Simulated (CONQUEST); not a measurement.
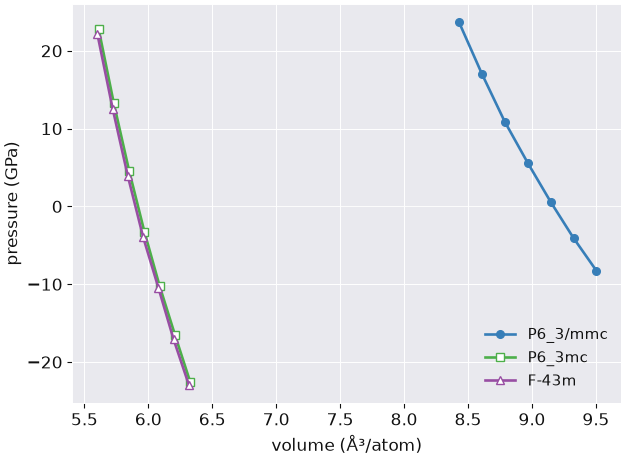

How it was computed, with CONQUEST 1.3: DFT in numerical atomic orbitals with pseudopotentials, no spin polarisation; energies at scaled volumes of the given cell, shape and fractions fixed, counted from the fit's minimum, third-order Birch-Murnaghan fit. Level: PBEsol.

occupations Fermi–Dirac; smearing width 0.05 eV; potentials PseudoDojo NC PBEsol.

**Figure.** Pressure against volume, with one curve for each structure, for BN.

Settings that differ: P6_3/mmc: k mesh 11×6×4; P6_3mc: k mesh 10×6×6; F-43m: k mesh 10×10×7.

The fitted equilibrium volumes, smallest first, are F-43m 5.899, P6_3mc 5.919, P6_3/mmc 9.167 Å³/atom. The fitted bulk moduli, smallest first, are P6_3/mmc 241.3, F-43m 381.2, P6_3mc 384.1 GPa. For P6_3/mmc, the pressure falls from 23.72 GPa at volume 8.4286 Å³/atom to −8.27 GPa at 9.5046 Å³/atom, and changes sign near 9.17 Å³/atom. For P6_3mc, the pressure falls from 22.84 GPa at volume 5.6110 Å³/atom to −22.55 GPa at 6.3273 Å³/atom, and changes sign near 5.92 Å³/atom. For F-43m, the pressure falls from 22.15 GPa at volume 5.6017 Å³/atom to −22.92 GPa at 6.3168 Å³/atom, and changes sign near 5.90 Å³/atom.

Caveats: shape and atomic fractions are frozen while scaling, which makes layered, chain and framework solids too stiff.

Time and hardware: 3 timed runs behind this (PBEsol equation of state) needed 20 to 45 min of wall time each, on one thread of various AMD EPYC and Intel Xeon processors. The hosts were shared with other jobs, which can slow a run.
